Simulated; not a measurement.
**Energy of TiAl along a strain of the cell**

System: TiAl (P4/mmm, 2 atoms in the cell).
Method: Kohn-Sham DFT of a periodic cell, PBE, all-electron LAPW, scalar-relativistic, no spin polarisation.

The 5 runs differ only in the geometry, by a strain of the cell at fixed fractional positions. Against run 3, the strain is εxy = η. The structure derives from an entry of the Crystallography Open Database.

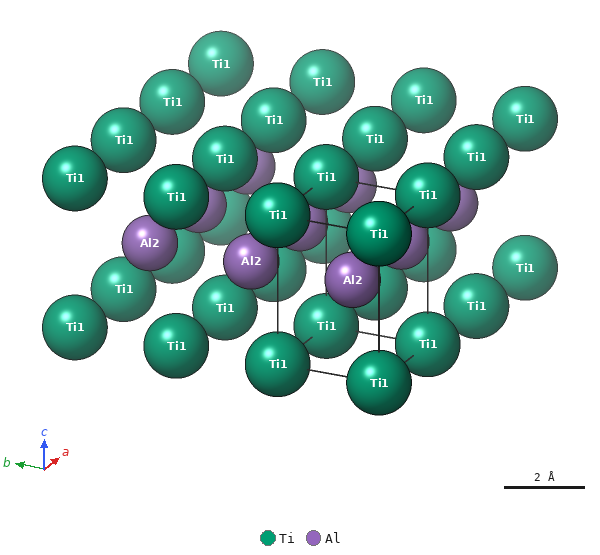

Figure 1. The structure of run 3 (spheres-only view of the cell of the calculation, repeated 3 × 3 × 1, seen at an oblique angle; atoms are numbered from 1 in the order of the input). An atom can appear more than once, as a periodic image.

### Input of run 3
```yaml
crystal:
  lattice:
    - [2.8373, 0.0, 0.0]
    - [0.0, 2.8373, 0.0]
    - [0.0, 0.0, 4.0591]
  atoms:
    - { symbol: Ti, position: [0.0, 0.0, 0.0] }
    - { symbol: Al, position: [0.5, 0.5, 0.5] }
kpoints:
  mp_grid: { grid: [9, 9, 7] }
scf:
  occupations: { method: fermi_dirac, width: 0.05 }
hamiltonian:
  xc: pbe
  pseudopotentials: { kind: all_electron, lapw: { basis_error: 0.001 } }
output:
  forces: true
  stress: true
  eigenvalues: true
```

Command:
```bash
dft run input.yaml --threads 1 --pin off --max-ram 3072MiB --backend cpu --events-out ev --progress --plain --runs-dir out
```

Run 4 differs from it as follows:
```diff
-    - [2.8373, 0.0, 0.0]
-    - [0.0, 2.8373, 0.0]
+    - [2.8373, 0.028373, 0.0]
+    - [0.028373, 2.8373, 0.0]
```

### Results, with one run withheld

```tsv
run	strain parameter η (%)	free energy per atom, from the lowest run given (meV)	pressure (GPa)
1	−2.0000	3.87	−0.65
2	−1.0000	1.02	−0.68
3	0.0000	0.00	−0.69
4	1.0000	?	?
5	2.0000	3.87	−0.65
```

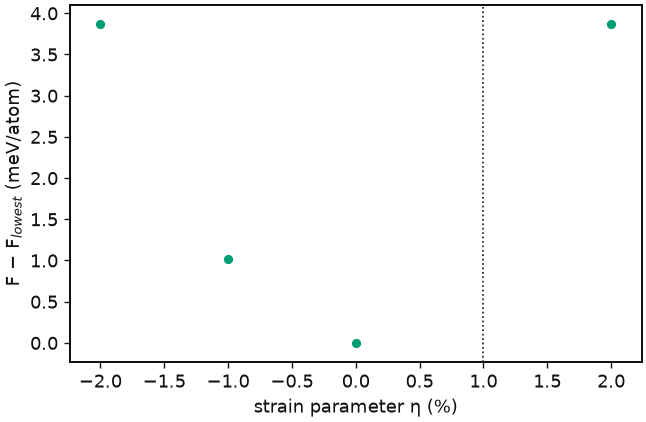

Figure 2. Free energy per atom of the runs given; the dotted line marks run 4.

Fit the runs given and predict run 4.

A quadratic polynomial in the coordinate, fitted to the 4 runs given, misses them by at most 0.03 meV per atom. With x = η + 0.2500, it reads F = 0.084034 − 0.48518 x + 0.96273 x² (meV per atom). At run 4 it gives 0.98 meV per atom, and the run itself gives 1.02. The fit has its minimum at η = 0.0020 %.

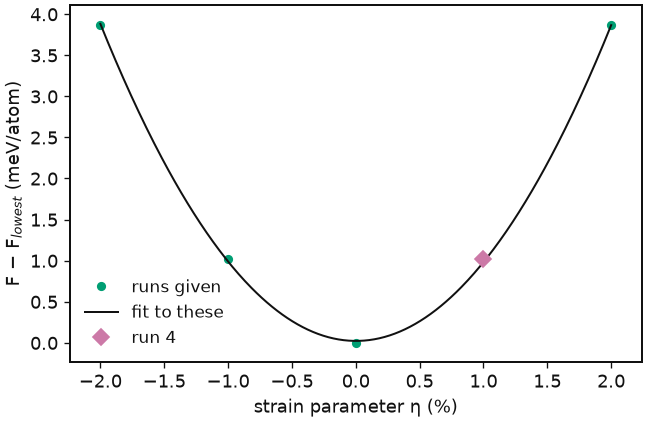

Figure 3. The fit and the withheld run.

### Output, shortened to warnings, some set-up lines, iterations and results (run 4)
```
Basis set: ecut = 229.89343447520955 eV, 259 PW (Γ), exchange–correlation at level 2
Symmetry: 8 space group operations
k-points: 100 of 567
Initial density: superposition of atomic densities (chi_scale 0.1, normalization cell, long waves kept (reshape's long-wave potential 0.00 eV rms))
[...]
SCF iter   1: F=—  HF=-29841.838624 eV  |F-HF|=—  |Δ(HF+E_count)|=         —  Δρ=2.05e-2  dr2=1.76e-1  ethr=7.65e-4  ⟨swp⟩=2.7  Hψ=11329  notcnv=0
SCF iter   2: F=—  HF=-29841.732937 eV  |F-HF|=—  |Δ(HF+E_count)|=   1.06e-1  Δρ=1.47e-2  dr2=2.08e-1  ethr=7.65e-4  ⟨swp⟩=2.4  Hψ=5074  notcnv=0
SCF iter   3: F=—  HF=-29841.727580 eV  |F-HF|=—  |Δ(HF+E_count)|=   5.36e-3  Δρ=1.41e-2  dr2=1.66e-1  ethr=7.65e-4  ⟨swp⟩=3.0  Hψ=5501  notcnv=0
SCF iter   4: F=—  HF=-29841.667680 eV  |F-HF|=—  |Δ(HF+E_count)|=   5.99e-2  Δρ=3.01e-3  dr2=2.92e-3  ethr=1.27e-5  ⟨swp⟩=2.0  Hψ=8208  notcnv=0
SCF iter   5: F=—  HF=-29841.667728 eV  |F-HF|=—  |Δ(HF+E_count)|=         —  Δρ=2.74e-4  dr2=5.14e-5  ethr=1.27e-5  ⟨swp⟩=2.0  Hψ=4593  notcnv=0
SCF iter   6: F=—  HF=-29841.667675 eV  |F-HF|=—  |Δ(HF+E_count)|=   5.27e-5  Δρ=5.36e-5  dr2=1.03e-6  ethr=2.23e-7  ⟨swp⟩=3.0  Hψ=4824  notcnv=0
SCF iter   7: F=-29841.667676 eV  HF=-29841.667676 eV  |F-HF|=1.62e-8  |Δ(HF+E_count)|=   5.10e-7  Δρ=8.38e-6  dr2=1.96e-8  ethr=4.47e-9  ⟨swp⟩=2.3  Hψ=4632  notcnv=0
SCF 1 converged in 7 iterations: F = -29841.667676 eV  dr2 = 1.96e-8
SCF converged after 7 iterations
Free energy (F): -29841.667676 eV
Harris-Foulkes:  -29841.667676 eV  (|F-HF|=1.62e-8)
Internal energy: -29841.650637 eV  (E = F + TS)
E sigma→0 (E₀):  -29841.659157 eV
Entropy (-TS):   -0.017038 eV (-8.519 meV/atom)
Fermi energy:    12.053925 eV
--- Per-component energies (eV) ---
  E_band       = -640.746796
  E_kinetic    = 30078.959385
  E_xc         = -1656.123311
  E_electrostatic = -58264.486712  (all electrons and nuclei)
  E_smearing   = -0.017038  (= −TS)
  E_closure    = 0.000000  (closes the sum)
  E_atoms      = -29830.403974  (free atoms, spherical and without spin; not in F)
  Σ components = -29841.667676   (vs F -29841.667676, Δ=0.00e0)
  Basis errors (estimates in eV, not in F): energy 9.4e-5 per atom: plane waves 5.0e-5 (2.5e-5 summed), levels above the bands 1.2e-40, relativity 5.4e-9, radial functions 4.3e-5, core shells 4.3e-8; eigenvalues (radial functions only) 1.5e-6; not estimated: angular momenta, meshes, grids; target …
--- Forces (eV/Å), atoms counted from 1 ---
  atom   1  Ti     0.00000000     0.00000000     0.00000000
  atom   2  Al     0.00000000    -0.00000000    -0.00000000
  max |Σ_I F_I| component: 6.41e-31 eV/Å
--- Stress (GPa, compression-positive) ---
       -1.010661      -0.992220      -0.000000
       -0.992220      -1.010661       0.000000
       -0.000000       0.000000      -0.012448
  P = ⅓ Tr σ = -0.6779 GPa (-6.779 kbar)
```

Run times: 5 timed runs behind this (PBE single point; inputs of 2 atoms) needed 20 to 34 s of wall time each (median 30 s), on one thread of Intel Xeon at 2.5 GHz (Skylake/Cascade Lake). The hosts were shared, and the program was a development build.
